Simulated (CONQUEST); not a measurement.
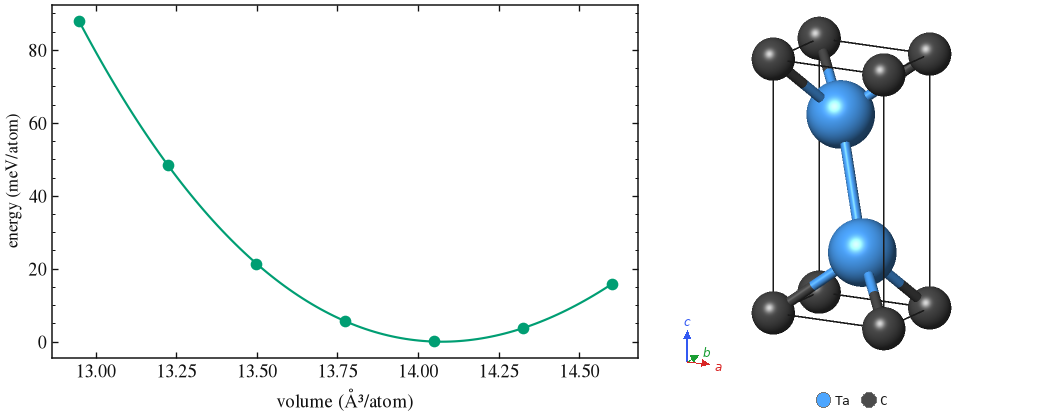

The picture above shows the energy against volume for Ta₂C, space group P-3m1 (No. 164). The conventional cell is drawn beside the plot.

Cell as given: a = 3.106 Å, b = 4.946 Å, c = 5.380 Å, α = 90.00°, β = 90.00°, γ = 90.00°; 6 atoms.

Method: DFT in numerical atomic orbitals with pseudopotentials, no spin polarisation; energies at scaled volumes of the given cell, shape and fractions fixed, counted from the fit's minimum, third-order Birch-Murnaghan fit (CONQUEST 1.3). Level: PBE.

k mesh 6×4×3; occupations Fermi–Dirac; smearing width 0.05 eV; potentials PseudoDojo NC PBE; program settings basis DZP, grid points 32,48,60.

This calculation gives: equilibrium volume 14.07 Å³/atom and bulk modulus 273 GPa.

Now C is replaced by N on all its sites, which gives Ta₂N in the same structure. The second calculation uses k mesh 7×5×4. What happens?

The equilibrium volume falls from 14.07 to 13.66 Å³/atom (−2.9 %) and the bulk modulus rises from 273 to 283 GPa (+3.7 %).

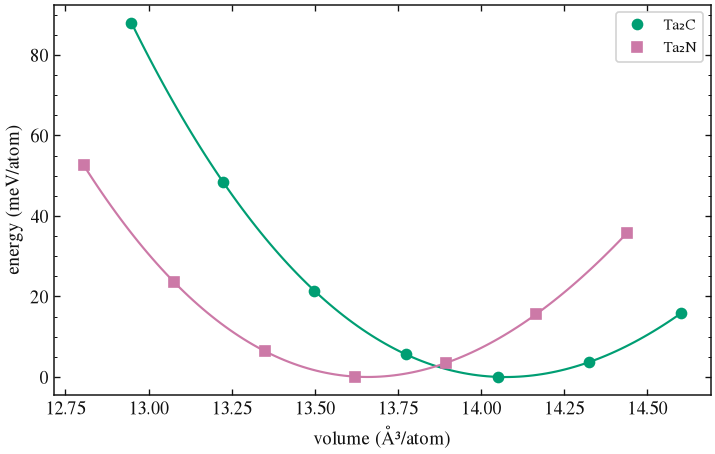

The two results together.

For both, limits of the calculation: shape and atomic fractions are frozen while scaling, which makes layered, chain and framework solids too stiff.

V0 and the bulk modulus come from third-order Birch–Murnaghan fits.

Time and hardware: of two timed runs behind this (PBE equation of state), the shorter needed 10 min of wall time and the longer 13 min, on one thread of AMD EPYC 9R45 (Zen 5) or Intel Xeon 6975P-C (Granite Rapids). The hosts were shared, so the times are rough.
